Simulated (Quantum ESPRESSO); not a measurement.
## AlAs under biaxial strain, [001] free

How do the gap, the valleys and the masses of AlAs change in a film strained to its substrate, grown along [001]? The cell was relaxed beforehand at this level; its volume lies 3.6 % over that of the starting entry.

Calculated with Quantum ESPRESSO 7.5; DFT PBE, scalar-relativistic, plane waves, PseudoDojo norm-conserving pseudopotentials, table sr-pbe-0.4.1-standard.

## 1. Set-up

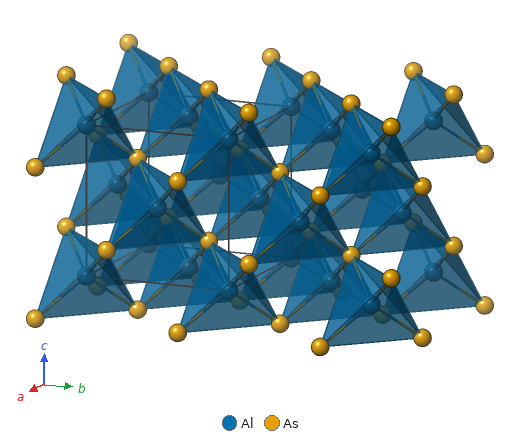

The starting structure, seen slightly off an axis (aluminium blue, arsenic orange). 1×2×1 cells are drawn. This picture shows the conventional cell, with its axes. Some periodic images of atoms are drawn too.

Structure file:

```cif
data_structure
_symmetry_space_group_name_H-M 'P 1'
_symmetry_Int_Tables_number 1
_cell_length_a 4.0499
_cell_length_b 4.0499
_cell_length_c 4.0499
_cell_angle_alpha 60.000
_cell_angle_beta 60.000
_cell_angle_gamma 60.000
_cell_volume 46.97
loop_
_atom_site_label
_atom_site_type_symbol
_atom_site_fract_x
_atom_site_fract_y
_atom_site_fract_z
_atom_site_occupancy
Al1 Al 0.00000 0.00000 0.00000 1
As2 As 0.75000 0.75000 0.75000 1
```

## 2. Ground state

The ground state of the cell from which the strained cells are made.

scf.in reads:

```
&control
   calculation = 'scf'
   prefix = 'x'
   outdir = './tmp'
   pseudo_dir = './pseudo'
   tprnfor = .true.
   tstress = .true.
/
&system
   ibrav = 0
   nat = 2
   ntyp = 2
   ecutwfc = 84.0
   occupations = 'fixed'
   nbnd = 11
/
&electrons
   conv_thr = 1.0d-12
   mixing_beta = 0.7
   electron_maxstep = 100
/
ATOMIC_SPECIES
 Al     26.9815  Al.upf
 As     74.9216  As.upf
CELL_PARAMETERS angstrom
     0.000000000    2.863733927    2.863733927
     2.863733927    0.000000000    2.863733927
     2.863733927    2.863733927    0.000000000
ATOMIC_POSITIONS crystal
 Al     0.000000000   0.000000000   0.000000000
 As     0.750000000   0.750000000   0.750000000
K_POINTS automatic
 6 6 6 0 0 0
```

Command:

```sh
$ OMP_NUM_THREADS=1 mpirun -n 4 pw.x -nk 4 -in scf.in > scf.out
```

Log:

```text
Program PWSCF v.7.5

     This program is part of the open-source Quantum ESPRESSO suite
     for quantum simulation of materials; please cite
         "P. Giannozzi et al., J. Phys.:Condens. Matter 21 395502 (2009);
         "P. Giannozzi et al., J. Phys.:Condens. Matter 29 465901 (2017);
         "P. Giannozzi et al., J. Chem. Phys. 152 154105 (2020);
     in publications or presentations arising from this work. More details at

     Message from routine setup:
[...]
Total force =     0.000000     Total SCF correction =     0.000000

     Computing stress (Cartesian axis) and pressure

          total   stress  (Ry/bohr**3)                   (kbar)     P=        0.27
   0.00000180   0.00000000   0.00000000            0.27        0.00        0.00
   0.00000000   0.00000180   0.00000000            0.00        0.27        0.00
   0.00000000   0.00000000   0.00000180            0.00        0.00        0.27

     Writing all to output data dir ./tmp/x.save/ :
     XML data file, charge density, pseudopotentials, collected wavefunctions

   JOB DONE.
[key lines of the parts left out:]
!    total energy              =    -216.83984291 Ry
convergence has been achieved in  10 iterations
```

Elapsed: 4.5 s, on 4 MPI ranks of Arm Neoverse V2, shared host; peak memory 0.08 GiB; 18 s of CPU time.

This step gave:

```
free energy                  : -2950.2564 eV
energy per atom              : -1475.1282 eV
volume per atom              : 23.49 Å³
pressure                     : 0.02700 GPa
gap on the ground-state mesh : 1.495 eV
```

At this level the gap is 1.50 eV on the k-mesh of the self-consistent run, which can miss the band edges.

## 3. Cell, strain +0 %

The unstrained member of the series.

Edit scf.in of step 2 so:

```diff
@@ -13,7 +13,8 @@
    ecutwfc = 84.0
-   occupations = 'fixed'
-   nbnd = 11
+   occupations = 'smearing'
+   smearing = 'gaussian'
+   degauss = 0.001
 /
 &electrons
-   conv_thr = 1.0d-12
+   conv_thr = 1.0d-10
    mixing_beta = 0.7
@@ -25,4 +26,4 @@
 CELL_PARAMETERS angstrom
-     0.000000000    2.863733927    2.863733927
-     2.863733927    0.000000000    2.863733927
+     0.000000000    2.863733927    2.864230308
+     2.863733927    0.000000000    2.864230308
      2.863733927    2.863733927    0.000000000
```

Log:

```text
[banner, memory and clock lines left out]
Program PWSCF v.7.5

     Message from routine setup:
     using ibrav=0 with symmetry is DISCOURAGED, use correct ibrav instead

     G-vector sticks info

     bravais-lattice index     =            0
     lattice parameter (alat)  =       7.6539  a.u.
     unit-cell volume          =     317.0296 (a.u.)^3
     number of atoms/cell      =            2
     number of atomic types    =            2
[...]
Total force =     0.000000     Total SCF correction =     0.000000

     Computing stress (Cartesian axis) and pressure

          total   stress  (Ry/bohr**3)                   (kbar)     P=        0.14
   0.00000120   0.00000000   0.00000000            0.18        0.00        0.00
   0.00000000   0.00000120  -0.00000000            0.00        0.18       -0.00
  -0.00000000   0.00000000   0.00000054           -0.00        0.00        0.08

     XML data file, charge density, pseudopotentials, collected wavefunctions
[key lines of the parts left out:]
!    total energy              =    -216.83984298 Ry
the Fermi energy is     6.5161 ev
convergence has been achieved in   9 iterations
```

It took 7.8 s on 4 MPI ranks; peak memory 0.08 GiB; 31 s of CPU time.

The pressure is 0.01 GPa.

The run ends at a pressure of 0.01 GPa.

## 4. Band edges, strain +0 %

The curvature is taken from levels at small steps around each extremum, in 13 directions and at two step lengths.

bands.in reads:

```
&control
  verbosity = 'high'
   calculation = 'bands'
   prefix = 'x'
   outdir = './tmp'
   pseudo_dir = './pseudo'
/
&system
  nbnd = 17
   ibrav = 0
   nat = 2
   ntyp = 2
   ecutwfc = 84.0
   occupations = 'smearing'
   smearing = 'gaussian'
   degauss = 0.001
/
&electrons
  diago_full_acc = .true.
  diago_thr_init = 1.0d-9
   conv_thr = 1.0d-10
   mixing_beta = 0.7
   electron_maxstep = 100
/
ATOMIC_SPECIES
 Al     26.9815  Al.upf
 As     74.9216  As.upf
CELL_PARAMETERS angstrom
     0.000000000    2.863733927    2.864230308
     2.863733927    0.000000000    2.864230308
     2.863733927    2.863733927    0.000000000
ATOMIC_POSITIONS crystal
 Al     0.000000000   0.000000000   0.000000000
 As     0.750000000   0.750000000   0.750000000
K_POINTS crystal
 265
   0.000000000 -0.500000000 -0.500000000 1
   0.000000000 -0.481768904 -0.481768904 1
   0.018231096 -0.500000000 -0.481768904 1
   0.018234256 -0.481765744 -0.500000000 1
   0.012891332 -0.487108668 -0.474217336 1
  -0.012891332 -0.487108668 -0.500000000 1
   0.012893566 -0.474215102 -0.487108668 1
  -0.012893566 -0.500002234 -0.487108668 1
      [... 257 more points cut here ...]
```

Command:

```sh
$ OMP_NUM_THREADS=1 mpirun -n 4 pw.x -nk 4 -in bands.in > bands.out
```

Log:

```text
[banner, memory and clock lines left out]
Program PWSCF v.7.5

     Atomic positions and unit cell read from directory:
     ./tmp/x.save/

     Message from routine setup:
     using ibrav=0 with symmetry is DISCOURAGED, use correct ibrav instead

     G-vector sticks info

     bravais-lattice index     =            0
     lattice parameter (alat)  =       7.6539  a.u.
     unit-cell volume          =     317.0296 (a.u.)^3
     number of atoms/cell      =            2
     number of atomic types    =            2
     number of electrons       =        18.00
[...]
k =-0.6814-0.0000-0.0000 (  4120 PWs)   bands (ev):

   -28.3284 -28.3262 -28.3261 -28.3185 -28.3173  -3.7125   0.8313   4.0306
[...]
18.9400

          k =-0.7072 0.0258-0.0000 (  4124 PWs)   bands (ev):

[...]
19.2184

          k =-0.7072 0.0000 0.0258 (  4124 PWs)   bands (ev):

[...]
19.2195

     [... levels at further points cut ...]
          k = 0.0755 0.0159-0.0298 (  4126 PWs)   bands (ev):

   -28.3278 -28.3277 -28.3277 -28.3181 -28.3181  -5.5113   5.6120   6.0100
     6.0548   8.3475  10.2493  10.5003  10.5339  14.6271  15.0643  15.0902
    17.4033

     XML data file, pseudopotentials, collected wavefunctions
```

Run time: 50 s. Hardware: 4 MPI ranks; peak memory 0.08 GiB; 3.3 min of CPU time.

Principal masses from central differences at 0.008 and 0.03 1/Å; none where several bands meet, where no mass tensor could be fitted or where the gap at the point is too small for a parabola; 0.04 and 0.08 1/Å away from Γ, extrapolated to zero step, since the plane-wave count jumps with k; further search points (duplicates, points on the flank of a listed extremum, points without a mass tensor) are left out. Band extrema:

```tsv
band	point	k1	k2	k3	valleys in the zone	degeneracy	E - E_VBM (eV)	direct gap there (eV)	m1 (m_e)	m2 (m_e)	m3 (m_e)	DOS mass of one valley (m_e)	conductivity mass (m_e)	non-parabolicity (1/eV)
conduction	(0,0.5,0.5)	0	0.5	0.5	3	1	1.495	3.59	0.243	0.243	0.895	0.375	0.321	-
conduction	Γ	0	0	0	1	1	1.77	1.77	0.103	0.103	0.103	0.103	0.103	0.69
valence	Γ	0	0	0	1	3	0	1.77	-	-	-	-	-	-
```

The gap is 1.495 eV. Spin–orbit coupling, left out, would remix the top valence bands.

## 5. Cell, strain -0.5 %

The strain in the plane is imposed. The free axis is adjusted in a few runs until its stress vanishes, with the ions relaxed where symmetry leaves them free; the last run is shown.

The cell differs from the one that the last finished run ended in (c 4.050 → 4.030 Å, γ 60.0 → 59.7°).

Edit scf.in of step 3 so:

```diff
@@ -26,5 +26,5 @@
 CELL_PARAMETERS angstrom
-     0.000000000    2.863733927    2.864230308
-     2.863733927    0.000000000    2.864230308
-     2.863733927    2.863733927    0.000000000
+     0.000000000    2.849415257    2.877783107
+     2.849415257    0.000000000    2.877783107
+     2.849415257    2.849415257    0.000000000
 ATOMIC_POSITIONS crystal
```

Command:

```sh
$ OMP_NUM_THREADS=1 mpirun -n 4 pw.x -nk 4 -in scf.in > scf.out
```

Log:

```text
[banner, memory and clock lines left out]
Program PWSCF v.7.5

     Message from routine setup:
     using ibrav=0 with symmetry is DISCOURAGED, use correct ibrav instead

     G-vector sticks info

     bravais-lattice index     =            0
     lattice parameter (alat)  =       7.6530  a.u.
     unit-cell volume          =     315.3524 (a.u.)^3
     number of atoms/cell      =            2
     number of atomic types    =            2
[...]
Total force =     0.000000     Total SCF correction =     0.000000

     Computing stress (Cartesian axis) and pressure

          total   stress  (Ry/bohr**3)                   (kbar)     P=        3.74
   0.00003813   0.00000000  -0.00000000            5.61        0.00       -0.00
   0.00000000   0.00003813  -0.00000000            0.00        5.61       -0.00
  -0.00000000  -0.00000000  -0.00000001           -0.00       -0.00       -0.00

     XML data file, charge density, pseudopotentials, collected wavefunctions
[key lines of the parts left out:]
!    total energy              =    -216.83978080 Ry
the Fermi energy is     6.6638 ev
convergence has been achieved in   9 iterations
```

The job ended after 8 s (4 MPI ranks; peak memory 0.14 GiB; 32 s of CPU time).

With a free strain of +0.49 %, built into this cell, the stress on the free axis is gone.

## 6. Band edges, strain -0.5 %

bands.in reads:

```
&control
  verbosity = 'high'
   calculation = 'bands'
   prefix = 'x'
   outdir = './tmp'
   pseudo_dir = './pseudo'
/
&system
  nbnd = 17
   ibrav = 0
   nat = 2
   ntyp = 2
   ecutwfc = 84.0
   occupations = 'smearing'
   smearing = 'gaussian'
   degauss = 0.001
/
&electrons
  diago_full_acc = .true.
  diago_thr_init = 1.0d-9
   conv_thr = 1.0d-10
   mixing_beta = 0.7
   electron_maxstep = 100
/
ATOMIC_SPECIES
 Al     26.9815  Al.upf
 As     74.9216  As.upf
CELL_PARAMETERS angstrom
     0.000000000    2.849415257    2.877783107
     2.849415257    0.000000000    2.877783107
     2.849415257    2.849415257    0.000000000
ATOMIC_POSITIONS crystal
 Al     0.000000000   0.000000000   0.000000000
 As     0.750000000   0.750000000   0.750000000
K_POINTS crystal
 265
   0.000000000  0.500000000  0.500000000 1
   0.000000000  0.518139941  0.518139941 1
   0.018139941  0.500000000  0.518139941 1
   0.018320536  0.518320536  0.500000000 1
   0.012826875  0.512826875  0.525653750 1
  -0.012826875  0.512826875  0.500000000 1
   0.012954575  0.525781451  0.512826875 1
  -0.012954575  0.499872300  0.512826875 1
      [... 257 more points cut here ...]
```

Command:

```sh
$ OMP_NUM_THREADS=1 mpirun -n 4 pw.x -nk 4 -in bands.in > bands.out
```

Log:

```text
[banner, memory and clock lines left out]
Program PWSCF v.7.5

     Atomic positions and unit cell read from directory:
     ./tmp/x.save/

     Message from routine setup:
     using ibrav=0 with symmetry is DISCOURAGED, use correct ibrav instead

     G-vector sticks info

     bravais-lattice index     =            0
     lattice parameter (alat)  =       7.6530  a.u.
     unit-cell volume          =     315.3524 (a.u.)^3
     number of atoms/cell      =            2
     number of atomic types    =            2
     number of electrons       =        18.00
[...]
k = 0.7364 0.0000-0.0000 (  4112 PWs)   bands (ev):

   -28.2724 -28.2702 -28.2681 -28.2621 -28.2601  -3.6578   0.8909   4.0546
[...]
19.0101

          k = 0.7106 0.0258-0.0000 (  4114 PWs)   bands (ev):

[...]
19.2789

          k = 0.7106 0.0000 0.0258 (  4114 PWs)   bands (ev):

[...]
19.2607

     [... levels at further points cut ...]
          k = 0.0395-0.0395-0.0298 (  4089 PWs)   bands (ev):

   -28.2718 -28.2717 -28.2698 -28.2624 -28.2600  -5.5006   5.8214   6.1195
     6.1731   8.2686  10.4309  10.4593  10.5044  14.9506  15.0607  15.0608
    17.3618

     XML data file, pseudopotentials, collected wavefunctions
```

Run time: 49 s. Hardware: 4 MPI ranks; peak memory 0.14 GiB; 3.3 min of CPU time.

Principal masses from central differences at 0.008 and 0.03 1/Å; none where several bands meet, where no mass tensor could be fitted or where the gap at the point is too small for a parabola; 0.04 and 0.08 1/Å away from Γ, extrapolated to zero step, since the plane-wave count jumps with k; further search points (duplicates, points on the flank of a listed extremum, points without a mass tensor) are left out. Band extrema:

```tsv
band	point	k1	k2	k3	valleys in the zone	degeneracy	E - E_VBM (eV)	direct gap there (eV)	m1 (m_e)	m2 (m_e)	m3 (m_e)	DOS mass of one valley (m_e)	conductivity mass (m_e)	non-parabolicity (1/eV)
conduction	(0,0.5,0.5)	0	0.5	0.5	2	1	1.455	3.599	0.243	0.245	0.894	0.376	0.322	-
conduction	(0.5,0.5,0)	0.5	0.5	0	1	1	1.502	3.581	0.239	0.239	0.878	0.368	0.315	-
conduction	Γ	0	0	0	1	1	1.794	1.794	0.104	0.104	0.105	0.104	0.104	0.68
valence	Γ	0	0	0	1	2	0	1.794	-	-	-	-	-	-
```

The gap is 1.455 eV, -40 meV against the first member of the series.

## 7. Cell, strain +0.5 %

The cell differs from the one that the last finished run ended in (c 4.030 → 4.070 Å, α 60.2 → 59.8°, β 60.2 → 59.8°, γ 59.7 → 60.3°; other edges change by under 0.2 %).

Edit scf.in of step 5 so:

```diff
@@ -26,5 +26,5 @@
 CELL_PARAMETERS angstrom
-     0.000000000    2.849415257    2.877783107
-     2.849415257    0.000000000    2.877783107
-     2.849415257    2.849415257    0.000000000
+     0.000000000    2.878052597    2.850909464
+     2.878052597    0.000000000    2.850909464
+     2.878052597    2.878052597    0.000000000
 ATOMIC_POSITIONS crystal
```

Command:

```sh
$ OMP_NUM_THREADS=1 mpirun -n 4 pw.x -nk 4 -in scf.in > scf.out
```

Log:

```text
[banner, memory and clock lines left out]
Program PWSCF v.7.5

     Message from routine setup:
     using ibrav=0 with symmetry is DISCOURAGED, use correct ibrav instead

     G-vector sticks info

     bravais-lattice index     =            0
     lattice parameter (alat)  =       7.6553  a.u.
     unit-cell volume          =     318.7186 (a.u.)^3
     number of atoms/cell      =            2
     number of atomic types    =            2
[...]
Total force =     0.000000     Total SCF correction =     0.000000

     Computing stress (Cartesian axis) and pressure

          total   stress  (Ry/bohr**3)                   (kbar)     P=       -3.39
  -0.00003477   0.00000000  -0.00000000           -5.11        0.00       -0.00
  -0.00000000  -0.00003477   0.00000000           -0.00       -5.11        0.00
   0.00000000   0.00000000   0.00000039            0.00        0.00        0.06

     XML data file, charge density, pseudopotentials, collected wavefunctions
[key lines of the parts left out:]
!    total energy              =    -216.83978927 Ry
the Fermi energy is     6.4884 ev
convergence has been achieved in   8 iterations
```

It took 7.2 s on 4 MPI ranks; peak memory 0.14 GiB; 28 s of CPU time.

With a free strain of -0.45 %, built into this cell, the stress on the free axis is gone.

## 8. Band edges, strain +0.5 %

bands.in reads:

```
&control
  verbosity = 'high'
   calculation = 'bands'
   prefix = 'x'
   outdir = './tmp'
   pseudo_dir = './pseudo'
/
&system
  nbnd = 17
   ibrav = 0
   nat = 2
   ntyp = 2
   ecutwfc = 84.0
   occupations = 'smearing'
   smearing = 'gaussian'
   degauss = 0.001
/
&electrons
  diago_full_acc = .true.
  diago_thr_init = 1.0d-9
   conv_thr = 1.0d-10
   mixing_beta = 0.7
   electron_maxstep = 100
/
ATOMIC_SPECIES
 Al     26.9815  Al.upf
 As     74.9216  As.upf
CELL_PARAMETERS angstrom
     0.000000000    2.878052597    2.850909464
     2.878052597    0.000000000    2.850909464
     2.878052597    2.878052597    0.000000000
ATOMIC_POSITIONS crystal
 Al     0.000000000   0.000000000   0.000000000
 As     0.750000000   0.750000000   0.750000000
K_POINTS crystal
 265
   0.000000000  0.500000000  0.500000000 1
   0.000000000  0.518322252  0.518322252 1
   0.018322252  0.500000000  0.518322252 1
   0.018149453  0.518149453  0.500000000 1
   0.012955789  0.512955789  0.525911577 1
  -0.012955789  0.512955789  0.500000000 1
   0.012833602  0.525789390  0.512955789 1
  -0.012833602  0.500122187  0.512955789 1
      [... 257 more points cut here ...]
```

Command:

```sh
$ OMP_NUM_THREADS=1 mpirun -n 4 pw.x -nk 4 -in bands.in > bands.out
```

Log:

```text
[banner, memory and clock lines left out]
Program PWSCF v.7.5

     Atomic positions and unit cell read from directory:
     ./tmp/x.save/

     Message from routine setup:
     using ibrav=0 with symmetry is DISCOURAGED, use correct ibrav instead

     G-vector sticks info

     bravais-lattice index     =            0
     lattice parameter (alat)  =       7.6553  a.u.
     unit-cell volume          =     318.7186 (a.u.)^3
     number of atoms/cell      =            2
     number of atomic types    =            2
     number of electrons       =        18.00
[...]
k = 0.7296 0.0000-0.0000 (  4156 PWs)   bands (ev):

   -28.3840 -28.3836 -28.3818 -28.3758 -28.3729  -3.7662   0.7726   4.0062
[...]
18.8762

          k = 0.7038 0.0258-0.0000 (  4154 PWs)   bands (ev):

[...]
19.1040

          k = 0.7038 0.0000 0.0258 (  4158 PWs)   bands (ev):

[...]
19.0521

     [... levels at further points cut ...]
          k = 0.0278-0.0278-0.0298 (  4155 PWs)   bands (ev):

   -28.3851 -28.3834 -28.3834 -28.3756 -28.3734  -5.5671   5.8272   6.0301
     6.0640   7.9821  10.2938  10.3231  10.3284  14.8306  14.8517  15.0033
    17.2659

     XML data file, pseudopotentials, collected wavefunctions
```

The job ended after 52 s (4 MPI ranks; peak memory 0.14 GiB).

Principal masses from central differences at 0.008 and 0.03 1/Å; none where several bands meet, where no mass tensor could be fitted or where the gap at the point is too small for a parabola; 0.04 and 0.08 1/Å away from Γ, extrapolated to zero step, since the plane-wave count jumps with k; further search points (duplicates, points on the flank of a listed extremum, points without a mass tensor) are left out; none for the valence maximum, since another band lies close below it and the curvature changes within a few kT or between the two step lengths. Band extrema:

```tsv
band	point	k1	k2	k3	valleys in the zone	degeneracy	E - E_VBM (eV)	direct gap there (eV)	m1 (m_e)	m2 (m_e)	m3 (m_e)	DOS mass of one valley (m_e)	conductivity mass (m_e)	non-parabolicity (1/eV)
conduction	(0,0.5,0.5)	0	0.5	0.5	2	1	1.489	3.581	0.241	0.243	0.896	0.374	0.32	-
conduction	(0.5,0.5,0)	0.5	0.5	0	1	1	1.444	3.598	0.247	0.247	0.917	0.382	0.327	-
conduction	Γ	0	0	0	1	1	1.698	1.698	0.1	0.101	0.101	0.101	0.101	0.7
valence	Γ	0	0	0	1	1	0	1.698	-	-	-	-	-	-
```

The gap is 1.444 eV, -50 meV against the first member of the series.

(Part 1 of 3 ends here.)

[Launcher and loader lines and one remark on files are left out of these logs.]

[Logs are printed without paths, hosts, clocks, repeated set-up lines and the standing remarks that a program may print on its own settings, such as how far it seeks lower states.]

[Hosts, paths, dates, database ids (printed as entryN), source tags and the programs' standing remarks are cut or masked in the printed files.]
